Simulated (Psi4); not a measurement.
# SF2 (sulfur difluoride): TPSSh/def2-TZVP

What is the vertical singlet–triplet gap of SF2 (sulfur difluoride) at TPSSh/def2-TZVP? 

The calculation is run with Psi4 1.11.

**What was measured.**

From NIST CCCBDB, for the gas: dipole moment 1.05 D.

How close the calculation comes is told below.

### Step 1. The system as given

SF2 has 3 atoms, charge 0, and is taken as a singlet. SMILES: `FSF`. The shape is that of a PBE0-D4/def2-TZVP optimisation.

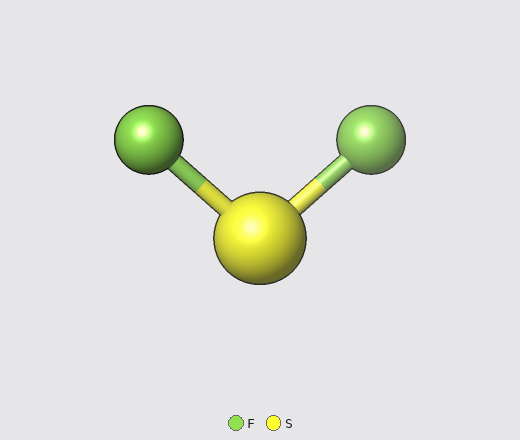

Viewed from a chosen angle; fluorine green, sulfur yellow.

### Step 2. A single-point energy at TPSSh/def2-TZVP

job.in

```
memory 2200 MB

molecule mol {
  0 1
  F      0.440140     1.116450     0.365400
  S     -0.601990     0.126530    -0.315250
  F      0.161840    -1.242970    -0.050150
  units angstrom
  symmetry c1
}

set globals {
  basis                def2-TZVP
  puream               true
  e_convergence        1e-09
  d_convergence        1e-08
  scf_type             pk
  dft_radial_points    99
  dft_spherical_points 590
}

E, wfn = energy('tpssh', return_wfn=True)
oeprop(wfn, 'MULLIKEN_CHARGES', 'MAYER_INDICES', 'QUADRUPOLE')
print_variables()
```

The run is started by

```
$ psi4 -i job.in -o job.out -n 1
```

job.out:

```text
[...]
  Running in c1 symmetry.
[...]
  Nuclear repulsion =  113.601141047721853
[...]
  Multiplicity = 1
[...]
  Nalpha       = 17
  Nbeta        = 17
[...]
    Number of basis functions: 99
[...]
   @RKS iter   1:  -597.88862453791353   -1.21356e-01   4.76226e-03 DIIS/ADIIS
[...]
   @RKS iter  10:  -597.93847814172818   -2.64890e-11   6.67207e-09 DIIS
[...]
    Orbital Energies [Eh]
    ---------------------
    Doubly Occupied:
       1A    -88.846708     2A    -24.648812     3A    -24.648809
       4A     -7.980999     5A     -5.936119     6A     -5.931390
       7A     -5.915617     8A     -1.246459     9A     -1.207086
      10A     -0.716961    11A     -0.550664    12A     -0.506389
      13A     -0.488004    14A     -0.439980    15A     -0.427620
      16A     -0.414877    17A     -0.235802
[...]
  @RKS Final Energy:  -597.93847814172818
   => Energetics <=
    Nuclear Repulsion Energy =            113.6011410477218533
    One-Electron Energy =               -1054.0815638884257623
    Two-Electron Energy =                 384.6689242542066154
    DFT Exchange-Correlation Energy =     -42.1269795552308111
    Empirical Dispersion Energy =           0.0000000000000000
    VV10 Nonlocal Energy =                  0.0000000000000000
    Total Energy =                       -597.9384781417280692
[...]
 Multipole Moments:
 ------------------------------------------------------------------------------------
     Multipole            Electronic (a.u.)      Nuclear  (a.u.)        Total (a.u.)
 ------------------------------------------------------------------------------------
 L = 1.  Multiply by 2.5417464519 to convert [e a0] to [Debye]
 Dipole X            :          0.5113497           -0.8932284           -0.3818787
 Dipole Y            :         -0.0956902            0.1671378            0.0714476
 Dipole Z            :          0.0000000            0.0000000            0.0000000
 Magnitude           :                                                    0.3885049
 L = 2.  Multiply by 1.3450342976 to convert [e a0^2] to [Debye ang]
 Quadrupole XX       :        -50.3230027           34.6035604          -15.7194423
 Quadrupole XY       :        -11.2000097           11.0166701           -0.1833396
[...]
  Mulliken Charges: (a.u.)
   Center  Symbol    Alpha    Beta     Spin     Total
       1     F     4.59477  4.59477  0.00000 -0.18955
       2     S     7.81045  7.81045  0.00000  0.37909
       3     F     4.59477  4.59477  0.00000 -0.18954
   Total alpha = 17.00000, Total beta = 17.00000, Total charge = -0.00000
  Mayer Bond Indices:
[...]
```

Wall time 41 s (1 thread of Intel Xeon at 2.50GHz (Skylake/Cascade Lake), shared host); peak memory 0.88 GiB.

### Step 3. The triplet

calc.inp

```
memory 2.2 GB

molecule {
  0 3
  F      0.440140     1.116450     0.365400
  S     -0.601990     0.126530    -0.315250
  F      0.161840    -1.242970    -0.050150
  symmetry c1
  no_reorient
  no_com
}

set globals {
  basis                def2-TZVP
  reference            uks
  puream               true
  e_convergence        1e-09
  d_convergence        1e-08
  scf_type             pk
  dft_radial_points    99
  dft_spherical_points 590
  maxiter              100
}

e, wfn = energy('tpssh', return_wfn=True)
oeprop(wfn, 'MAYER_INDICES', 'LOWDIN_CHARGES', 'WIBERG_LOWDIN_INDICES')
```

The run is started by

```
$ psi4 -n 1 calc.inp calc.out
```

calc.out:

```text
[...]
  Running in c1 symmetry.
[...]
  Nuclear repulsion =  113.601141047721853
[...]
  Multiplicity = 3
[...]
  Nalpha       = 18
  Nbeta        = 16
[...]
    Number of basis functions: 99
[...]
   @UKS iter   1:  -597.78924647547763   -2.19783e-02   4.90680e-03 DIIS/ADIIS
[...]
   @UKS iter  12:  -597.84542877182992   -1.36424e-12   4.97501e-09 DIIS
[...]
   @S^2 Observed:                2.005773695E+00
[...]
    Orbital Energies [Eh]
    ---------------------
    Alpha Occupied:
       1A    -88.871297     2A    -24.649942     3A    -24.649937
       4A     -8.000036     5A     -5.950842     6A     -5.948722
       7A     -5.947822     8A     -1.256291     9A     -1.215002
      10A     -0.747004    11A     -0.562923    12A     -0.516850
      13A     -0.514594    14A     -0.456237    15A     -0.430435
      16A     -0.430129    17A     -0.289162    18A     -0.144497
    Alpha Virtual:
      19A     -0.066384    20A      0.221865    21A      0.232683
      22A      0.245887    23A      0.289291    24A      0.298363
      25A      0.303143    26A      0.345268    27A      0.379872
[...]
  @UKS Final Energy:  -597.84542877182992
   => Energetics <=
    Nuclear Repulsion Energy =            113.6011410477218533
    One-Electron Energy =               -1053.7608668819302693
    Two-Electron Energy =                 384.4498053894603800
    DFT Exchange-Correlation Energy =     -42.1355083270818938
    Empirical Dispersion Energy =           0.0000000000000000
    VV10 Nonlocal Energy =                  0.0000000000000000
    Total Energy =                       -597.8454287718299156
[...]
 Multipole Moments:
 ------------------------------------------------------------------------------------
     Multipole            Electronic (a.u.)      Nuclear  (a.u.)        Total (a.u.)
 ------------------------------------------------------------------------------------
 L = 1.  Multiply by 2.5417464519 to convert [e a0] to [Debye]
 Dipole X            :          7.7882920           -7.9633437           -0.1750517
 Dipole Y            :         -1.6371365            1.6739194            0.0367829
 Dipole Z            :          4.0784805           -4.1701531           -0.0916726
 Magnitude           :                                                    0.2009974
[...]
```

Run time: 68 s. Hardware: 1 thread of Intel Xeon at 2.50GHz (Skylake/Cascade Lake), shared host; peak memory 0.88 GiB.

### Step 4. What came out

At TPSSh/def2-TZVP:

| quantity | value |
| --- | --- |
| singlet: total energy | -597.93848 Eh |
| singlet: dipole moment | 0.99 D |
| singlet: HOMO energy | -6.42 eV |
| singlet: LUMO energy | -2.18 eV |
| singlet: HOMO–LUMO gap | 4.24 eV |
| triplet: total energy | -597.84543 Eh |
| triplet: dipole moment | 0.51 D |
| triplet: HOMO energy (highest over α and β) | -3.93 eV |
| triplet: ⟨S²⟩ | 2.006 |
| vertical energy of the triplet above the singlet | 2.532 eV |

What this shows: At this shape the triplet lies 2.53 eV (244 kJ/mol) above the singlet. Mulliken charges (singlet) run from -0.19 on F1 to +0.38 on S2; they depend strongly on the basis. At TPSSh/def2-TZVP: Experiment gives 1.05 D for the dipole moment (NIST CCCBDB), so the computed value is 0.06 D (6 %) too low.
